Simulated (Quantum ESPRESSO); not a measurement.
# How the atoms sit in ZrSiS

ZrSiS (space group P4/nmm, No. 129); a = 3.518 Å and c = 8.055 Å. The picture shows the structure after relaxing cell and atoms with PBE with D3(BJ) dispersion in Quantum ESPRESSO.

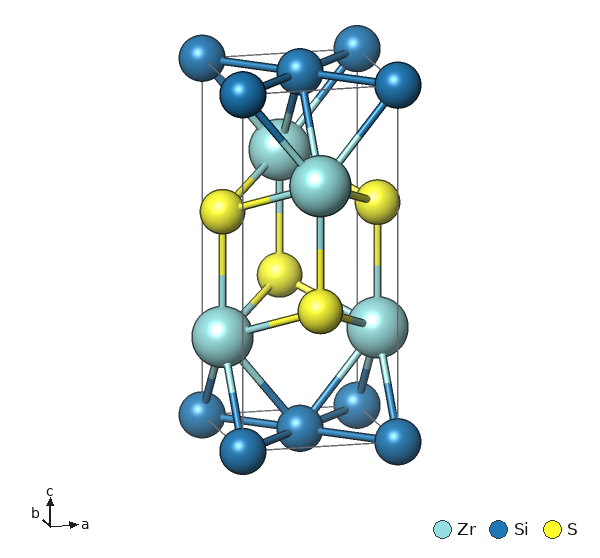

The picture shows more atoms than one cell owns: a corner is shared by eight cells, an edge by four and a face by two. That gives:

| element | place | drawn | share of each | atoms |
| --- | --- | --- | --- | --- |
| Zr | on a face | 4 | 1/2 | 2 |
| Si | at a corner | 8 | 1/8 | 1 |
| Si | on a face | 2 | 1/2 | 1 |
| S | on a face | 4 | 1/2 | 2 |

So the cell holds 2 Zr, 2 Si and 2 S, which is two formula units of ZrSiS.

Its volume is 99.69 Å³ and the atoms in it weigh 302.74 u, so the density is 302.74 × 1.6605 / 99.69 = 5.04 g/cm³.

The run (Quantum ESPRESSO's pw.x, cell relaxation, PBE+D3(BJ), ZrSiS, 6 atoms, k-mesh 8×8×4, cutoff 612.3 eV) took 3.4 min on 4 MPI ranks of Arm Neoverse V2, shared host.

[This study's Quantum ESPRESSO runs used version 7.5.]
